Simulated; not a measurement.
# Where V_Sr puts its levels in the gap of SrO (Fm-3m)

Wanted: the transition levels of a vacancy in SrO (Fm-3m), from a cell of 36 host atoms with 1 Sr taken out.

Method: place-levels on r2SCAN runs: charge-transition levels and formation energies with image-charge correction and potential alignment at the atomic sites; PAW set soft_1.

## 1. Set-up

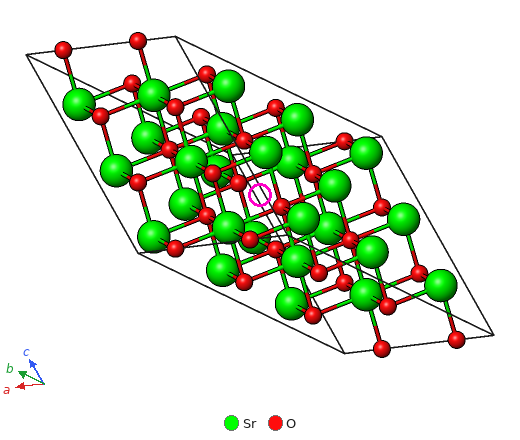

Start, viewed from a free direction; strontium green, oxygen red. A ring marks the centre wherever it is empty. Some periodic images of atoms are drawn too.

The cell holds 35 atoms: 17 Sr and 18 O. Its edges and angles: a = 7.298 Å, b = 10.947 Å, c = 10.947 Å, α = 60.0°, β = 60.0°, γ = 60.0°. It derives from SrO (space group Fm-3m). Nearest the centre at fractional (0.250, 0.500, 0.500): O29 at 2.58 Å, O15 at 2.58 Å, O33 at 2.58 Å, O27 at 2.58 Å, O17 at 2.58 Å, O11 at 2.58 Å, Sr28 at 3.65 Å, Sr14 at 3.65 Å.

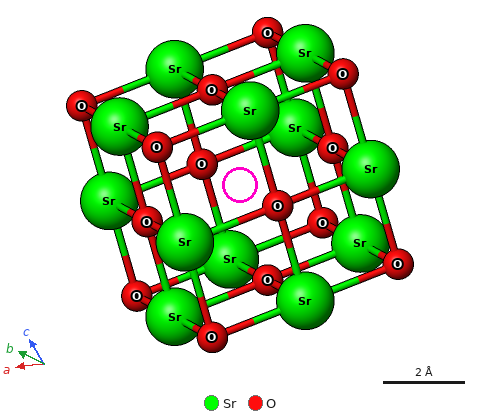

The atoms within 5 Å of the centre. A ring marks the centre wherever it is empty.

The host's dielectric constants go in as inputs: 3.86 for the electrons alone, 21.43 with the ions, computed on the host (DFPT, PBEsol, on the r2SCAN cell), and a cell off the functional's own equilibrium shifts the ionic part.

The cell's shortest repeat is 7.3 Å.

## 2. What was run first

A transition level is the Fermi level at which two charge states cost the same, so each charge needs its own total energy, at its own relaxed structure.

Random displacements of about 0.05 Å break the site symmetry at the start, so that the relaxation can reach a distorted minimum if there is one. Forces are taken at one point at (¼, ¼, ¼). The cell holds 2 electrons more than the neutral one, with a uniform background that keeps it neutral on the whole.

The sampling was tested on the host first: at the k-points planned (1x1x1 shifted 0.25 0.25 0.25) its energy lies 0.000 eV an atom from the dense-mesh value, under the bound of 0.02 eV set for this test; that bounds the host's error, not the defect's.

One of the inputs; charge, spin and start change from state to state.

qm2.relax/input.yaml reads:

```yaml
crystal:
  lattice:
    - [0.0, 5.16027195, 5.16027195]
    - [7.74040792, 0.0, 7.74040792]
    - [7.74040792, 7.74040792, 0.0]
  atoms:
    - { symbol: Sr, position: [0.25, 0.16666667, 0.16666667] }
    - { symbol: O, position: [0.0, 0.0, 0.0] }
    - { symbol: Sr, position: [0.25, 0.16666667, 0.5] }
    - { symbol: O, position: [0.0, 0.0, 0.33333333] }
    - { symbol: Sr, position: [0.25, 0.16666667, 0.83333333] }
    - { symbol: O, position: [0.0, 0.0, 0.66666667] }
    - { symbol: Sr, position: [0.25, 0.5, 0.16666667] }
    - { symbol: O, position: [0.0, 0.33333333, 0.0] }
    - { symbol: O, position: [0.0, 0.33333333, 0.33333333] }
    - { symbol: Sr, position: [0.25, 0.5, 0.83333333] }
    - { symbol: O, position: [0.0, 0.33333333, 0.66666667] }
    - { symbol: Sr, position: [0.25, 0.83333333, 0.16666667] }
    - { symbol: O, position: [0.0, 0.66666667, 0.0] }
    - { symbol: Sr, position: [0.25, 0.83333333, 0.5] }
    - { symbol: O, position: [0.0, 0.66666667, 0.33333333] }
    - { symbol: Sr, position: [0.25, 0.83333333, 0.83333333] }
    - { symbol: O, position: [0.0, 0.66666667, 0.66666667] }
    - { symbol: Sr, position: [0.75, 0.16666667, 0.16666667] }
    - { symbol: O, position: [0.5, 0.0, 0.0] }
    - { symbol: Sr, position: [0.75, 0.16666667, 0.5] }
    - { symbol: O, position: [0.5, 0.0, 0.33333333] }
    - { symbol: Sr, position: [0.75, 0.16666667, 0.83333333] }
    - { symbol: O, position: [0.5, 0.0, 0.66666667] }
    - { symbol: Sr, position: [0.75, 0.5, 0.16666667] }
    - { symbol: O, position: [0.5, 0.33333333, 0.0] }
    - { symbol: Sr, position: [0.75, 0.5, 0.5] }
    - { symbol: O, position: [0.5, 0.33333333, 0.33333333] }
    - { symbol: Sr, position: [0.75, 0.5, 0.83333333] }
    - { symbol: O, position: [0.5, 0.33333333, 0.66666667] }
    - { symbol: Sr, position: [0.75, 0.83333333, 0.16666667] }
    - { symbol: O, position: [0.5, 0.66666667, 0.0] }
    - { symbol: Sr, position: [0.75, 0.83333333, 0.5] }
    - { symbol: O, position: [0.5, 0.66666667, 0.33333333] }
    - { symbol: Sr, position: [0.75, 0.83333333, 0.83333333] }
    - { symbol: O, position: [0.5, 0.66666667, 0.66666667] }
  host:
    repeats: [2, 3, 3]
    atoms:
      - { symbol: Sr, position: [0.5, 0.5, 0.5] }
      - { symbol: O, position: [0.0, 0.0, 0.0] }
total_charge: -2
basis:
  ecutwfc: 500
  xc_grid: 2
hamiltonian:
  xc: r2scan
  pseudopotentials: { kind: paw, paw: { folder: soft_1 } }
kpoints:
  mp_grid: { grid: [1, 1, 1], shift: [0.25, 0.25, 0.25] }
scf:
  occupations: { method: fixed }
  max_iter: 60
output:
  forces: true
  charged_corrections:
    epsilon: 3.86
    static_epsilon: 21.43
    defect_position: [0.25, 0.5, 0.5]
relax:
  f_tol: 0.02
  max_steps: 80
  random_displacement: { amplitude: 0.05, seed: 3969 }
checkpoint:
  write: "../qm2.relax.run"
  compress: false
  write_wavefunctions: true
  write_every: 100000
```

Started as:

```bash
> dft run input.yaml --threads 4 --pin off --max-ram 7536MiB --backend cpu --events-out ev --progress --plain --runs-dir out
```

The relaxed structure is kept and the sampling changed to a 2×2×2 shifted mesh.

The run of this state that the levels use, under r2SCAN:

qm2.point/input.yaml reads:

```yaml
crystal:
  checkpoint: "../qm2.relax.run"
  host: checkpoint
total_charge: -2
basis:
  ecutwfc: 500
  xc_grid: 2
hamiltonian:
  xc: r2scan
  pseudopotentials: { kind: paw, paw: { folder: soft_1 } }
kpoints:
  mp_grid: { grid: [2, 2, 2], shift: [0.5, 0.5, 0.5] }
scf:
  occupations: { method: fermi_dirac, width: 0.01 }
  max_iter: 60
output:
  forces: true
  eigenvalues: true
  charged_corrections:
    epsilon: 3.86
    static_epsilon: 21.43
    defect_position: [0.25, 0.5, 0.5]
  eigenstates: { localisation: true }
  populations: true
checkpoint:
  read: "../qm2.relax.run"
  write: "../qm2.point.run"
  compress: false
  write_wavefunctions: false
  write_every: 100000
```

Relaxations under r2SCAN at one point at (¼, ¼, ¼); times on 4 threads of Arm Neoverse V1, shared host:

```csv
charge,moment (μB),occupations,outcome,steps,largest displacement against the far atoms (Å),time
−2,0,fixed,converged,4,0.23,45 s
−1,1,fixed,converged,7,0.23,3.7 min
0,0,fixed,not converged,-,-,39 s
0,0,fermi-dirac,converged,4,0.24,74 s
+1,1,fixed,converged,8,0.25,5.1 min
0,2,fixed,converged,5,0.23,2.5 min
```

Single points under r2SCAN at a 2×2×2 shifted mesh; times on 4 threads of Arm Neoverse V1, shared host:

```csv
charge,moment (μB),occupations,outcome,time
−2,0,fermi-dirac,converged,47 s
−1,1,fermi-dirac,converged,3.3 min
0,0,fermi-dirac,converged,67 s
+1,1,fermi-dirac,converged,3 min
0,2,fermi-dirac,converged,4.5 min
```

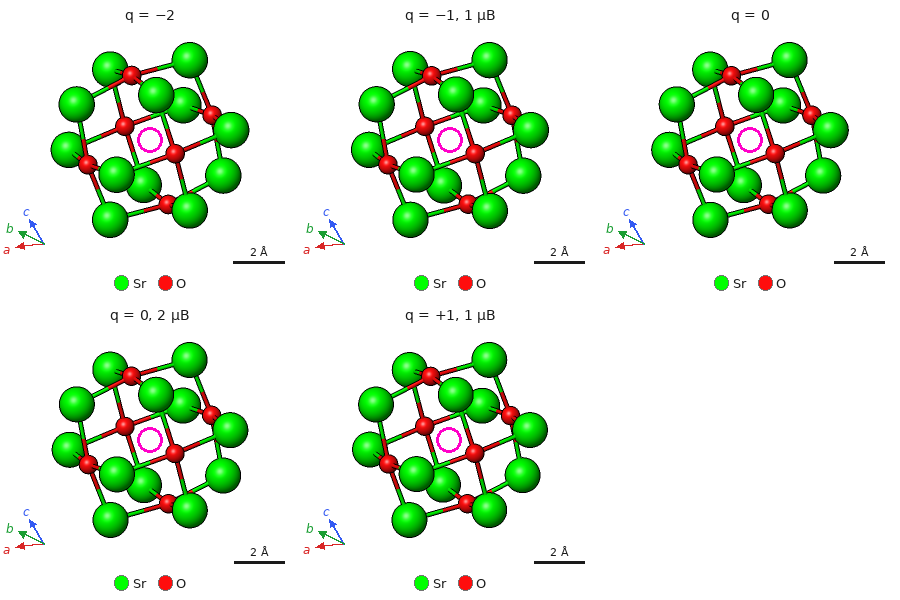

The structures near the centre after relaxation with r2SCAN, by charge. A ring marks the centre wherever it is empty.

Distances (Å) from the ideal centre to the nearest atoms after relaxation with r2SCAN:

```csv
charge,moment (μB),1.,2.,3.,4.,5.,6.
−2,0,O 2.78,O 2.78,O 2.79,O 2.79,O 2.80,O 2.82
−1,1,O 2.78,O 2.78,O 2.79,O 2.80,O 2.80,O 2.82
0,0,O 2.78,O 2.79,O 2.79,O 2.80,O 2.82,O 2.82
0,2,O 2.78,O 2.78,O 2.79,O 2.80,O 2.81,O 2.81
+1,1,O 2.76,O 2.78,O 2.78,O 2.80,O 2.82,O 2.82
```

## 3. place-levels, r2SCAN

A charged cell interacts with its images and the background, and its potential has another zero than the host's. place-levels removes the first by a point-charge model, screened by the static dielectric constant since the ions have relaxed around the charge, and the second by comparing potentials at atoms far from the defect.

The host is a run of the defect-free crystal in the same cutoffs, grids and k-points, so that basis and sampling errors cancel in part in the differences. Its band edges come from a run of the primitive cell that searches the zone for them. The host is run in a cell of 18 atoms on a matching mesh. Chemical potentials are energies per atom of Sr (fcc), run with the same functional and cutoff.

levels.point.yaml reads:

```yaml
host:
  run: host.point.run
  levels_from: { run: edges.point.run }
states: [qm2.point.run, qm1_M1.point.run, q0.point.run, qp1_M1.point.run, q0_M2.point.run]
geometry_from:
  qm2.point.run: qm2.relax.run
  qm1_M1.point.run: qm1_M1.relax.run
  q0.point.run: q0.relax_smeared.run
  qp1_M1.point.run: qp1_M1.relax.run
  q0_M2.point.run: q0_M2.relax.run
chemical_potentials:
  Sr:
    energy: -3555.131429
    dataset: "<sha256 of the dataset>"
epsilon: 3.86
static_epsilon: 21.43
vertical:
  - { from: qm2.point.run, to: qm2.point_neutral.run }
  - { from: qm1_M1.point.run, to: qm1_M1.point_neutral.run }
  - { from: qp1_M1.point.run, to: qp1_M1.point_neutral.run }
```

Started as:

```bash
> dft place-levels levels.point.yaml -- --threads 4 --pin off --max-ram 7536MiB
```

Output:

```text
[... repeated set-up lines and file paths are left out, and long positions are rounded to six places ...]
(+1/0) 0.151 eV beneath the valence edge (-0.228 eV without the band-filling correction), in the valence band
(0/-1) 0.136 eV above the valence edge, 3.662 eV under the conduction edge
(-1/-2) 0.437 eV above the valence edge, 3.361 eV under the conduction edge
formation energy of charge +1: +8.575 eV with the Fermi level at the valence edge
formation energy of charge 0: +8.424 eV with the Fermi level at the valence edge
formation energy of charge -1: +8.560 eV with the Fermi level at the valence edge
formation energy of charge -2: +8.998 eV with the Fermi level at the valence edge
vertical -2 to 0: no energy, since no alignment is typed
  the change from vertical[0].from (qm2.point.run) to vertical[0].to (qm2.point_neutral.run): by its potential at epsilon 3.86 it stands at 0.751 0.498 0.499, with an rms radius of about 6.3 Å (2.3 4.1 4.1 Å across the planes of the cell's vectors); [...]
vertical -1 to 0: no energy, since no alignment is typed
  the change from vertical[1].from (qm1_M1.point.run) to vertical[1].to (qm1_M1.point_neutral.run): by its potential at epsilon 3.86 it stands at 0.751 0.998 0.002, with an rms radius of about 5.5 Å (2.4 3.4 3.5 Å across the planes of the cell's vectors); [...]
vertical +1 to 0: no energy, since no alignment is typed
  the change from vertical[2].from (qp1_M1.point.run) to vertical[2].to (qp1_M1.point_neutral.run): by its potential at epsilon 3.86 it stands at 0.905 0.508 0.487, with an rms radius of about 3.8 Å (1.9 2.4 2.4 Å across the planes of the cell's vectors); [...]
[...]
of states[0] (qm2.point.run): it parts from the run at its places by a charge that spreads by about 4.1 Å along one vector (1.5 Å or more is wide), by its potential at epsilon 3.86, taken for that of held ions (one typed too small widens it), where the cell [...]
  of states[2] (q0.point.run): its alignment with the host at atomic sites is doubtful: the mean over the far sites moves by -0.0618 eV from their farther parts to their nearer, more than 0.05 eV. [...]
  of vertical[0].from (qm2.point.run): its displacements don't fall off away from the defect: farther atoms stand 0.043 Å off the host's places. [...]
  vertical[0].to (qm2.point_neutral.run): levels filled in part (TS 0.022 eV): its energy is of no whole electron's
  of vertical[0].to (qm2.point_neutral.run): its displacements don't fall off away from the defect: farther atoms stand 0.043 Å off the host's places. [...]
  vertical[1].from (qm1_M1.point.run): levels filled in part (TS 0.006 eV): its energy is of no whole electron's
  of vertical[1].from (qm1_M1.point.run): its displacements don't fall off away from the defect: farther atoms stand 0.034 Å off the host's places. [...]
  vertical[1].to (qm1_M1.point_neutral.run): levels filled in part (TS 0.020 eV): its energy is of no whole electron's
  of vertical[1].to (qm1_M1.point_neutral.run): its displacements don't fall off away from the defect: farther atoms stand 0.034 Å off the host's places. [...]
  vertical[2].from (qp1_M1.point.run): levels filled in part (TS 0.004 eV): its energy is of no whole electron's
  of vertical[2].from (qp1_M1.point.run): 5 of its atoms bear a moment where their sites in the host bear none, a quarter or more of an element's: the host was run without spin, so run it with spin; [...]
  vertical[2].to (qp1_M1.point_neutral.run): levels filled in part (TS 0.020 eV): its energy is of no whole electron's
  of vertical[2].to (qp1_M1.point_neutral.run): its displacements don't fall off away from the defect: farther atoms stand 0.052 Å off the host's places. [...]
```

Elapsed: 0.47 s, on 4 threads of Arm Neoverse V1, shared host.

Levels between the charges placed, in eV above the valence top:

```csv
,gap (eV),(+1/0),(0/−1),(−1/−2)
r2SCAN,3.80,-0.15,0.14,0.44
```

Corrections by state:

```csv
charge,moment (μB),image terms and alignment (eV),band filling (eV),ε used,"over the lowest of its charge, as the program ranks them, band filling apart (eV)"
+1,1.0,-0.595,-0.077,21.43,0.000
0,2.0,0.000,-,-,0.000
−1,1.0,0.772,-,21.43,0.000
−2,0.0,1.745,-,21.43,0.000
0,0.0,0.000,-,-,0.185
```

The charged structures listed were also run neutral, and place-levels reads from each pair, by the potential or the spins, how wide the charge is by which they differ; that can be the carrier of either run.

```csv
charge,rms radius (Å),spread where it is widest against the cell (Å),wide from (Å),reading
+1,3.8,1.89,1.03,wide
−1,5.5,2.45,1.03,wide
−2,6.3,4.10,1.55,wide
```

The neutral runs of these pairs need not share the spin of the lowest neutral state, and very wide values only mean spread over the cell.

From the program's caveats on the states, each cut to its opening words:

- charge +1 (1 μB): it parts from the run at its places by a charge that spreads by about 1.9 Å along one vector (1 Å or more is wide), by its potential at epsilon 3.86, taken for [...]
- charge +1 (1 μB): a band-filling correction moves a carrier to the host's band edge, which changes its energy by -0.077 eV
- charge +1 (1 μB): 5 of its atoms bear a moment where their sites in the host bear none, a quarter or more of an element's: the host was run without spin, so run it with spin
- charge +1 (1 μB): its displacements don't fall off away from the defect: farther atoms stand 0.052 Å off the host's places
- charge +1 (1 μB): its moments are held at its close (magnetization.spin_locking), by a field of 0.010 eV a Bohr magneton, and its energy and levels are of the state that this [...]
- charge +1 (1 μB), 0 (2 μB), −1 (1 μB): flagged: stability check not made
- charge 0 (2 μB): its alignment with the host at atomic sites is doubtful: the mean over the far sites moves by -0.0620 eV from their farther parts to their nearer, more than [...]
- charge 0 (2 μB): its displacements don't fall off away from the defect: farther atoms stand 0.047 Å off the host's places
- charge −1 (1 μB): it parts from the run at its places by a charge that spreads by about 2.4 Å along one vector (1 Å or more is wide), by its potential at epsilon 3.86, taken for [...]
- charge −1 (1 μB): its alignment with the host at atomic sites is doubtful: the mean over the far sites moves by -0.1528 eV from their farther parts to their nearer, more than [...]
- charge −1 (1 μB): its displacements don't fall off away from the defect: farther atoms stand 0.034 Å off the host's places
- charge −2: it parts from the run at its places by a charge that spreads by about 4.1 Å along one vector (1.5 Å or more is wide), by its potential at epsilon 3.86, taken [...]
- charge −2: its alignment with the host at atomic sites is doubtful: the mean over the far sites moves by -0.2601 eV from their farther parts to their nearer, more than [...]
- charge −2: its displacements don't fall off away from the defect: farther atoms stand 0.043 Å off the host's places

Chemical potentials of the elements' reference phases, run alike. Formation energies (elemental references), with the Fermi level at the valence top and at the conduction bottom (gap 3.80 eV):

```csv
charge,at valence top (eV),at conduction bottom (eV),correction included (eV)
+1,8.57,12.37,-0.67
0,8.42,8.42,0.00
−1,8.56,4.76,0.77
−2,9.00,1.40,1.74
```

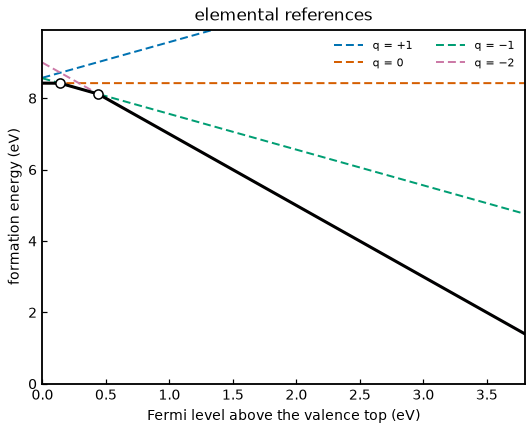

Formation energy against Fermi level; the thick line follows the lowest charge state and circles mark the transition levels.

## 4. Outcome

```json
{"gap of the host": "3.80 eV (r2SCAN)", "level (plus 1/0)": "0.15 eV below the valence top (-0.23 eV above the valence top without the band-filling term)", "level (0/minus 1)": "0.14 eV above the valence top", "level (minus 1/minus 2)": "0.44 eV above the valence top", "lowest of the charges placed, just above the valence top (0.02 eV)": "0", "lowest of the charges placed, just below the conduction bottom (0.02 eV)": "−2", "lowest formation energy at mid-gap of the charges run, elemental references": "5.20 eV"}
```

What this shows: Of the charges placed (−2, −1, 0 and +1), the lowest changes at 0.14 eV (0/−1) and 0.44 eV (−1/−2) above the valence top, in a gap of 3.80 eV. (0/−1) and (−1/−2) lie nearer to a band edge than the share of the finite-size correction in them (0.77 and 0.97 eV), and that correction holds for a localised charge alone. (0/−1) lies 0.14 eV from a band edge, less than the doubt on such levels. Charges below −2 were not placed, so these runs say nothing of levels that involve them. States placed: +1 at 1 μB; 0 at 2 μB and 0 μB; −1 at 1 μB; −2 at 0 μB. Other spin states or structures, where not listed, weren't placed. The program finds carriers beyond a band edge of the host and adds a band-filling term at charge +1 (-0.08 eV); steps to such a charge show no bound level, and a defect level inside a band would be read the same way. Corrections reach 1.7 eV, so the cell is small for these charges and their levels are rough. The program doubts the alignment of potentials for at least one state, a sign that the cell is small. What this leaves open: the images are only 7.3 Å apart; r2SCAN makes the gap too small and tends to spread out bound carriers; where a gas molecule sets a chemical potential or the host's formation energy, its binding is uncorrected; force components of up to 0.10 eV/Å remain in a run at the final settings.

[Logs are printed without paths, hosts, clocks, repeated set-up lines and the standing remarks that a program may print on its own settings, such as how far it seeks lower states.]

[Hosts, paths, dates, database ids (printed as entryN), source tags and the programs' standing remarks are cut or masked in the printed files.]

[Where a table of states has a column of steps, it counts the stored structures, which are thinned; the runs took as many ionic steps or more.]

[A defect's name tells the site on which it was built; relaxed atoms can leave that site.]

[For some hosts the program warned that the k-mesh of the response run may be too coarse for force constants and the static dielectric constant; such warnings are not shown here.]
